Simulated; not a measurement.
C: single-point calculation

The run: single-point calculation of C (2 atoms in the cell). Method and program: DFT PBE, scalar-relativistic, plane waves, PAW, no spin polarisation.

The structure derives from a Materials Project entry. Figures and captions count atoms from 1; the log counts them from 0 in places.

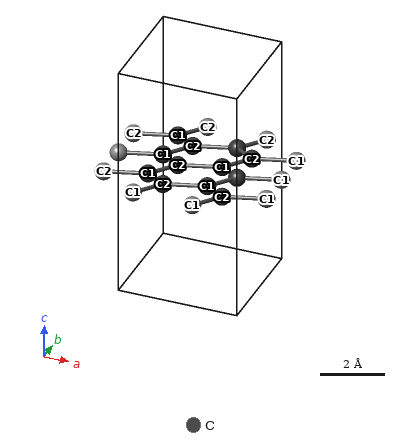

*The structure (ball-and-stick view of the 2 × 3 repeat of the cell, with the vacuum cut short, seen slightly off an axis; neighbours outside the cell are drawn fainter; atoms are numbered from 1 in the order of the input). An atom can appear more than once, as a periodic image.*

The input
```yaml
crystal:
  lattice:
    - [2.4561701622, 0.0, 0.0]
    - [-1.2280850811, 2.1271057565, 0.0]
    - [0.0, 0.0, 8.52380336]
  atoms:
    - { symbol: C, position: [0.33333333, 0.66666667, 0.0] }
    - { symbol: C, position: [0.66666667, 0.33333333, 0.0] }
basis:
  ecutwfc: 420
kpoints:
  mp_grid: { grid: [12, 12, 2] }
hamiltonian:
  xc: pbe
scf:
  occupations: { method: gaussian, width: 0.1 }
output:
  forces: true
  stress: true
  eigenvalues: true
```

Hardware: 1 thread of AMD EPYC (Zen 3), 32 GiB of memory available, shared host.

Run as:
```bash
dft run input.yaml --threads 1 --pin off --max-ram 2560MiB --backend cpu --events-out ev --progress --plain --runs-dir out
```

What the program printed
```
Engine: dft, x86_64-unknown-linux-gnu
Pseudopotentials: kind: paw
Pseudopotential: C, paw, valence charge 4, recommended cutoff 420 eV (normal), C.paw
Functional definition: PBE
  parameter kappa = 0.804
  parameter beta = 0.06672455060314922
  exchange = pbe_x(kappa = kappa, mu = beta*pi^2/3)
  correlation = pbe_c(beta = beta)
Crystal: 2 atoms, lattice volume = 44.533 Å³
Basis set: ecut = 420 eV, 839 PW (Γ), exchange–correlation on 36×36×120 points (8 copies of the dense FFT grid, shifted against one another)
Bands: 8, of which v1, the nominal top of the filled ones, is band 4 counted from 1 (3 counted from 0)
Symmetry: 24 space group operations
Space group: P6/mmm (ITA 191), of the structure as read, at distance tolerance 3.5e-5 Å
k-points: 38 of 288
Non-local potential: C, projectors of the file, l = 0: 2, l = 1: 2, l = 2: 1
PAW form: soft (Blöchl's): semilocal exchange-correlation on the pseudo side does not see the compensation charge
PAW one-centre angular grid: C, 110 points (default); XC on 64 Gauss nodes
Initial density: superposition of atomic densities (neutral atoms: chi_scale 0, normalization atom), corrected by the library's trained network
Initial wavefunctions: pseudopotential atomic-orbital guess
Functional: x = pbe(κ = 0.804, μ = 0.2195149727645171), c = pbe(β = 0.06672455060314922)
SCF iter   1: F=—  HF=-501.877622 eV  |F-HF|=—  |Δ(HF+E_count)|=         —  Δρ=2.63e-3  dr2=2.76e-3  ethr=1.77e-3  ⟨swp⟩=6.1  Hψ=2275  notcnv=0
preconditioner: auto → LDOS  [metal: Δε(μ)=0.000 eV  Ē_g=16.894 eV  σ=0.100 eV  W_gap=0.00  n_scr=4 (ndim 8)  ℏωp=15.7 eV  f_vac=0.571  D(μ)=0.31/eV (n_scr^D=2)  β→1.0]
SCF iter   2: F=—  HF=-501.877158 eV  |F-HF|=—  |Δ(HF+E_count)|=   4.64e-4  Δρ=6.07e-4  dr2=1.08e-4  ethr=3.45e-5  ⟨swp⟩=2.4  Hψ=869  notcnv=0
SCF iter   3: F=—  HF=-501.877208 eV  |F-HF|=—  |Δ(HF+E_count)|=   5.02e-5  Δρ=6.40e-5  dr2=1.64e-6  ethr=1.34e-6  ⟨swp⟩=2.2  Hψ=574  notcnv=0
SCF iter   4: F=—  HF=-501.877230 eV  |F-HF|=—  |Δ(HF+E_count)|=   2.15e-5  Δρ=7.04e-6  dr2=1.34e-8  ethr=2.05e-8  ⟨swp⟩=2.4  Hψ=471  notcnv=0
iter 5 did not close the SCF: its close was put off for the readings that it lacked (scf_convergence_deferred on its scf_iter line)
SCF iter   5: F=-501.877230 eV  HF=-501.877230 eV  |F-HF|=9.33e-10  |Δ(HF+E_count)|=   5.25e-8  Δρ=7.59e-7  dr2=1.22e-10  ethr=1.68e-10  ⟨swp⟩=2.5  Hψ=458  notcnv=0
SCF iter   6: F=-501.877230 eV  HF=-501.877230 eV  |F-HF|=1.35e-11  |Δ(HF+E_count)|=  9.80e-10  Δρ=4.12e-8  dr2=5.41e-13  ethr=1.52e-12  ⟨swp⟩=2.3  Hψ=1450  notcnv=0
SCF 1 converged in 6 iterations: F = -501.877230 eV  dr2 = 5.41e-13
  greatest PAW one-centre occupation: 0.675 electrons in one spin orbital (limit 2), on the C atom at site 1 (counted from 0), in its partial waves of l = 0
```

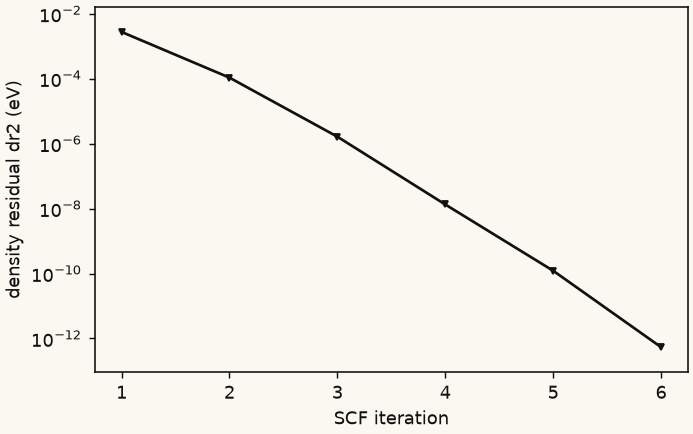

*Convergence of the self-consistent field: density residual dr2 against the SCF iteration.*

The residual falls at every step.

```
SCF converged after 6 iterations
Free energy (F): -501.877230 eV
Harris-Foulkes:  -501.877230 eV  (|F-HF|=1.35e-11)
Internal energy: -501.875663 eV  (E = F + TS)
E sigma→0 (E₀):  -501.876446 eV
Entropy (-TS):   -0.001567 eV (-0.784 meV/atom)
Fermi energy:    0.242019 eV
--- Per-component energies (eV) ---
  E_band       = -71.623154
  E_kinetic    = 182.355504
  E_local      = -1206.914715  (includes V_loc(G=0)·N_el)
  E_nonlocal   = 54.755890
  E_hartree    = 515.428051
  E_xc         = -96.113273
  E_vxc        = -118.991389  (∫ρ·V_xc dr)
  E_paw        = -198.751389  (= ΣΔE_a)
  E_vpaw       = -13.684538  (= ΣTr[D̂ρ^β])
  E_aug_tail   = 0.000015  (compensation charges beyond the density's cutoff)
  E_ewald      = 247.364256
  E_smearing   = -0.001567  (= −TS)
  E_closure    = -0.000000  (closes the sum)
  Σ components = -501.877230   (vs F -501.877230, Δ=0.00e0)
--- Forces (eV/Å), atoms counted from 1 ---
  atom   1  C      0.00000000    -0.00000000     0.00000000
  atom   2  C      0.00000000     0.00000000     0.00000000
  max |Σ_I F_I| component: 7.40e-17 eV/Å
--- Stress (GPa, compression-positive) ---
        2.105097       0.000000       0.000000
        0.000000       2.105097       0.000000
        0.000000       0.000000       0.000790
  P = ⅓ Tr σ = 1.4037 GPa (14.037 kbar)
--- Band table (eV; the first three rows and the last of 38) ---
  k-point 0: bands = ["-19.3772", "-7.4600", "-2.8017", "-2.8017", "3.1915", "5.5085", "7.1999", "8.6453"]
  k-point 1: bands = ["-19.3772", "-7.4602", "-2.8021", "-2.8021", "3.9284", "3.9770", "8.6454", "8.6454"]
  k-point 2: bands = ["-19.2122", "-7.2620", "-3.4561", "-3.1447", "3.4168", "5.7287", "7.4125", "8.7234"]
  k-point 37: bands = ["-12.3993", "-12.3993", "-10.4153", "0.2419", "0.2419", "10.8563", "13.2822", "13.2822"]
```

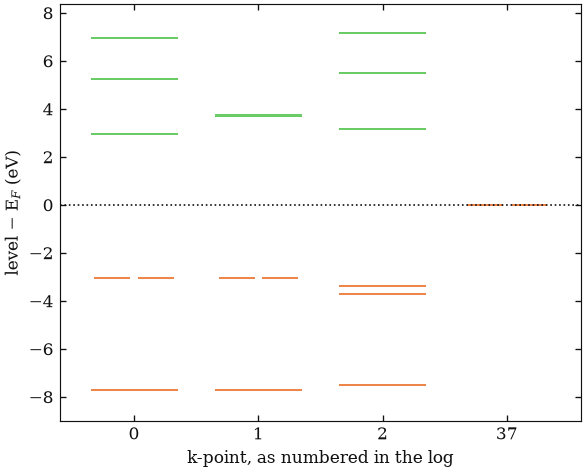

*Kohn–Sham levels near the Fermi level (dotted) at the few k-points that the log prints; levels within 0.02 eV of each other stand side by side.*

The system is metallic on the full mesh.

Key numbers

```csv
quantity,value
outcome,converged
space group (tolerance 0.01 Å),P6/mmm (191)
electrons treated,8
free energy,−501.8772 eV
Fermi energy,0.242 eV
gap on the k-point mesh,none (metallic)
pressure,1.40 GPa
largest force (length of the vector),under 0.001 eV/Å
wall time,0.94 s
peak memory,0.33 GiB
```
